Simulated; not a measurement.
# Bands, cutoff and cost in G0W0 for SrHfO3 (Pm-3m), part 2 of 2

Aim: see how the G0W0 gap of SrHfO3 (Pm-3m) on LDA moves with empty bands and screening cutoff, and what each rung costs.

G0W0 on LDA, plane waves, PAW. Known limits of the many-body steps: not at the basis limit; no spin-orbit coupling; coarse k mesh.

So far. Step 4 (551 empty bands, screening to 230 eV): Against the run with 4×4×4 mesh, 256 empty bands, screening to 138 eV, the gap moves by +0.10 eV.

## Step 5: Changing the frequency model: 4×4×4 mesh, 256 empty bands, screening to 138 eV, plasmon pole

A plasmon pole stands in for the full frequency dependence of the screening; this run shows what that costs in accuracy. Bands and cutoff differ from the step before, so it is read against an earlier run that matches them.

File input.yaml:

```yaml
crystal:
  lattice:
    - [4.1138, 0.0, 0.0]
    - [0.0, 4.1138, 0.0]
    - [0.0, 0.0, 4.1138]
  atoms:
    - { symbol: Sr, position: [0.5, 0.5, 0.5] }
    - { symbol: Hf, position: [0.0, 0.0, 0.0] }
    - { symbol: O, position: [0.5, 0.0, 0.0] }
    - { symbol: O, position: [0.0, 0.5, 0.0] }
    - { symbol: O, position: [0.0, 0.0, 0.5] }
kpoints:
  mp_grid: { grid: [4, 4, 4] }
hamiltonian:
  xc: lda
  pseudopotentials: { kind: paw, paw: { folder: "./paw" } }
scf:
  occupations: { method: fixed }
gw:
  n_empty_bands: 256
  ecut_chi: 138
  qp_bands: [v2, c2]
  qp_kpoints: band_edges
  screening: { model: godby_needs }
```

Command:

```console
$ dft run input.yaml --threads 3 --pin off --max-ram 92160MiB --backend cuda --events-out ev --progress --plain --runs-dir out --devices 1 --max-vram 13GiB
```

Numbers of over 12 decimals in the logs are rounded to 6 here.

The program printed:

```text
[...]
GPUs: using 1 of 1 available (devices: 1).
[...]
GPU FFT provider: cuFFT
GPU libraries: cuBLAS 13.8.2, cuFFT 12.4.0, cuSOLVER 12.3.4
Crystal: 5 atoms, lattice volume = 69.619 Å³
Basis set: ecut = 420 eV, 1357 PW (Γ)
Bands: 33, of which v1, the nominal top of the filled ones, is band 27 counted from 1 (26 counted from 0)
Symmetry: 48 space group operations
[...]
k-points: 10 of 64
[...]
1    29     14.9759   -11.3810    -4.5063   -17.2559  0.8356    16.3529    16.3446  root
[...]
9    26     10.0249   -25.6385     4.3841   -20.7402  0.7812     9.5093     9.5106  root
     9    27     10.0249   -25.6385     4.3841   -20.7402  0.7812     9.5093     9.5106  root
     9    28     16.1883    -7.6165    -4.6050   -13.5270  0.8521    17.5020    17.4938  root
     9    29     16.1883    -7.6165    -4.6050   -13.5270  0.8521    17.5020    17.4938  root
[key lines of the parts left out:]
SCF converged after 9 iterations
Free energy (F): -20597.121635 eV
Fermi energy:    10.024861 eV
```

It took 24 s on 1 × NVIDIA H100 80GB HBM3 (shared by 6 runs) with 3 threads of AMD EPYC 7R13 (Zen 3), shared host; peak memory 1.4 GiB; 13 s of CPU time.

This step gave:

| Property | Result |
| --- | --- |
| bands summed | 283 |
| plasmon-pole fit frequency | 32.70 eV |
| RPA ε∞ on this mesh (eigenvalues) | 4.443, 4.443, 4.443 |
| plane waves in the screening matrix | 251 |
| G0W0 gap on the mesh | 5.398 eV |
| k of the valence top | -0.5, -0.5, -0.5 |
| k of the conduction bottom | 0, 0, 0 |
| starting gap on the mesh | 3.639 eV |
| least direct G0W0 gap on the computed points | 5.655 eV |

Against the run with 4×4×4 mesh, 256 empty bands, screening to 138 eV, the gap moves by −0.02 eV.

## Step 6: Changing the files: 4×4×4 mesh, 256 empty bands, screening to 138 eV, hard PAW files

Other atomic data (hard PAW) test the pseudisation: the cutoff goes from 420 to 930 eV, with the same valence electrons.

Edit input.yaml of step 5 so:

```diff
@@ -15,3 +15,3 @@
   xc: lda
-  pseudopotentials: { kind: paw, paw: { folder: "./paw" } }
+  pseudopotentials: { kind: paw, source: dft }
 scf:
@@ -23,2 +23,2 @@
   qp_kpoints: band_edges
-  screening: { model: godby_needs }
+  screening: { model: contour_deformation }
```

The program printed:

```text
GPUs: using 1 of 1 available (devices: 1).
[...]
GPU FFT provider: cuFFT
GPU libraries: cuBLAS 13.8.2, cuFFT 12.4.0, cuSOLVER 12.3.4
Crystal: 5 atoms, lattice volume = 69.619 Å³
Basis set: ecut = 930 eV, 4457 PW (Γ)
Bands: 33, of which v1, the nominal top of the filled ones, is band 27 counted from 1 (26 counted from 0)
Symmetry: 48 space group operations
[...]
k-points: 10 of 64
[...]
1    29     15.0690   -11.3763    -4.5801   -17.2503  0.8088    16.3806    16.3628  root
[...]
9    26     10.1201   -25.6370     4.3173   -20.7379  0.7535     9.5341     9.5382  root
     9    27     10.1201   -25.6370     4.3173   -20.7379  0.7535     9.5341     9.5382  root
     9    28     16.2831    -7.6182    -4.6097   -13.5295  0.8292    17.6020    17.5846  root
     9    29     16.2831    -7.6182    -4.6097   -13.5295  0.8292    17.6020    17.5846  root
[key lines of the parts left out:]
SCF converged after 9 iterations
Free energy (F): -20612.104316 eV
Fermi energy:    10.120106 eV
```

Run time: 30 s. Hardware: 1 × NVIDIA H100 80GB HBM3 (shared by 6 runs) with 3 threads; peak memory 1.4 GiB; 14 s of CPU time.

Numbers from this step:

- bands summed: 283
- RPA ε∞ on this mesh (eigenvalues): 4.446, 4.446, 4.446
- plane waves in the screening matrix: 251
- G0W0 gap on the mesh: 5.429 eV
- k of the valence top: -0.5, -0.5, -0.5
- k of the conduction bottom: 0, 0, 0
- starting gap on the mesh: 3.633 eV
- least direct G0W0 gap on the computed points: 5.688 eV

Against the run with 4×4×4 mesh, 256 empty bands, screening to 138 eV, the gap moves by +0.011 eV.

## Step 7: Side by side

Times are wall times on 1 × NVIDIA H100 80GB HBM3 (shared by 6 runs) with 3 threads of AMD EPYC 7R13 (Zen 3), shared host, good to a factor of about two.

```tsv
mesh	files	frequency	bands summed	cutoff (eV)	start (eV)	G0W0 (eV)	time	host memory (GiB)
4×4×4	default PAW	contour deformation	117	69	3.639	5.390	20 s	1.0
4×4×4	default PAW	contour deformation	283	138	3.639	5.419	21 s	1.2
4×4×4	default PAW	contour deformation	578	230	3.639	5.518	14 s	1.6
4×4×4	default PAW	plasmon pole	283	138	3.639	5.398	24 s	1.4
4×4×4	hard PAW	contour deformation	283	138	3.633	5.429	30 s	1.4
```

How the two edges are built up, in eV (the quasiparticle level is the starting level plus Σx plus Σc less Vxc):

```tsv
run	edge	start	Σx	Σc	Vxc	Z	QP
117 bands	valence top	10.02	-25.64	4.66	-20.74	0.76	9.79
117 bands	conduction bottom	13.66	-9.76	-4.26	-15.53	0.83	15.18
283 bands	valence top	10.02	-25.64	4.34	-20.74	0.75	9.47
283 bands	conduction bottom	13.66	-9.76	-4.55	-15.53	0.83	14.89
578 bands	valence top	10.02	-25.64	4.13	-20.74	0.75	9.25
578 bands	conduction bottom	13.66	-9.76	-4.67	-15.53	0.82	14.77
```

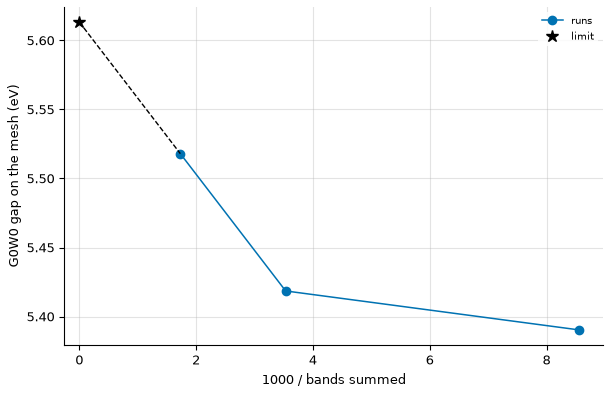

The gap against one over the number of bands; the dashed line carries the two highest rungs to the limit.

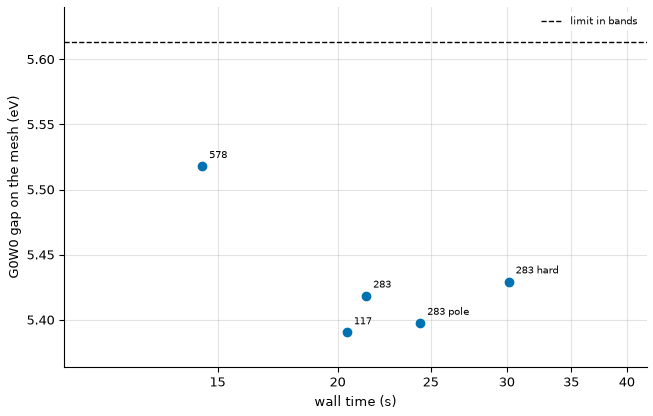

Result against wall time.

## Step 8: Summary of results

| Property | Result |
| --- | --- |
| 117 bands, 69 eV | 5.390 eV |
| 283 bands, 138 eV | 5.419 eV |
| 578 bands, 230 eV | 5.518 eV |
| estimated limit in bands and cutoff | 5.61 eV |
| mesh and start | 4×4×4, LDA |

A line in one over the bands through the two highest rungs gives 5.61 eV, +0.10 eV from the top rung; the pair below gives 5.44 eV, so the estimate is still climbing. The rungs stand 0.22 eV (117 bands), 0.19 eV (283 bands) and 0.10 eV (578 bands) from it. From 117 to 578 bands the gap moves by +0.13 eV. Σc changes by −0.54 eV at the valence top and −0.41 eV at the conduction bottom, so the levels themselves move more than the gap between them. The plasmon-pole model gives −0.02 eV against contour deformation, 1 % of the correction, and saved no time in this program. Hard PAW files move the gap by +0.01 eV at equal bands and cutoff, −0.01 eV of it in the start. The 4×4×4 mesh is coarse for this cell (its supercell is 16 Å along the shortest edge). The RPA ε∞ on it, from the LDA start, is 4.42; such meshes misread the long-range screening, most where the gap is narrow. This is the ideal cubic cell; many perovskites, halides above all, are cubic only on average, and local tilts or off-centring can widen the gap. The many-body steps are scalar-relativistic: spin-orbit coupling is not in them.

[Paths, hosts, dates, memory and timing lines, banners, echoed tables and standing remarks are left out of the program output.]

[Logs are printed without paths, hosts, clocks, repeated set-up lines and the standing remarks that a program may print on its own settings, such as how far it seeks lower states.]

[Runs of the session that timed out or met a known fault of the program may be left out.]

[Cells called generated may have been cut or substituted from an entry of the Crystallography Open Database or the Materials Project.]

[Hosts, paths, dates, database ids (printed as entryN), source tags and the programs' standing remarks are cut or masked in the printed files.]
